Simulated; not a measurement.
# Relaxation around Na on the Zn site in ZnO

Na on the Zn site in ZnO, a crystal with space group P6₃mc: neutral, in a supercell of 72 atoms whose total spin moment was set to 1 μB. The atoms were relaxed with r²SCAN.

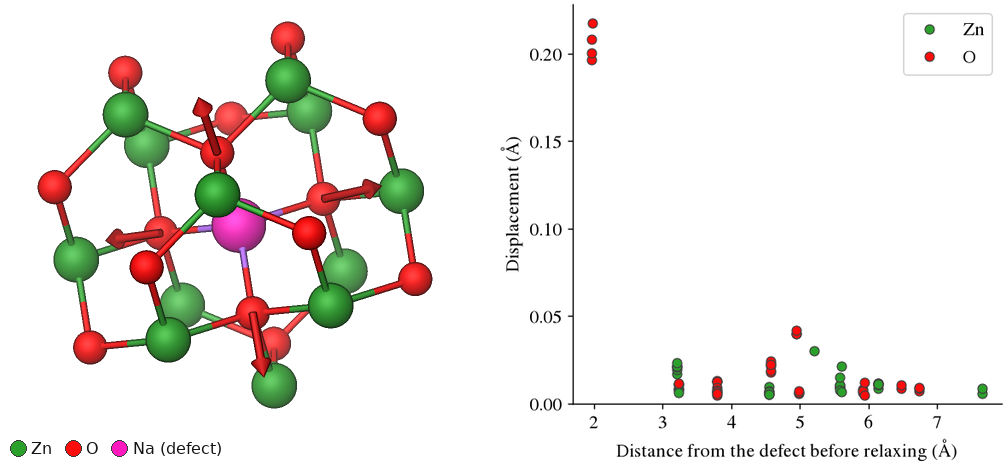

Left: the surroundings of the defect before relaxing, with arrows 7 times as long as the displacements. Right: how far each other atom moves.

The nearest neighbours of the Na atom are four O. Their distance from it grows from 1.97 to 2.18 Å on average. The largest displacement of another atom is 0.22 Å; beyond 4.9 Å, half the shortest distance between a defect and its periodic image, no atom moves by more than 0.05 Å.

Cost of the run (relaxation of atoms, r2SCAN, spin-polarised, NaZn35O36, 72 atoms, k-mesh 1×1×1, cutoff 500 eV): 4.9 min of wall time on 8 threads of Arm Neoverse V1, shared host.
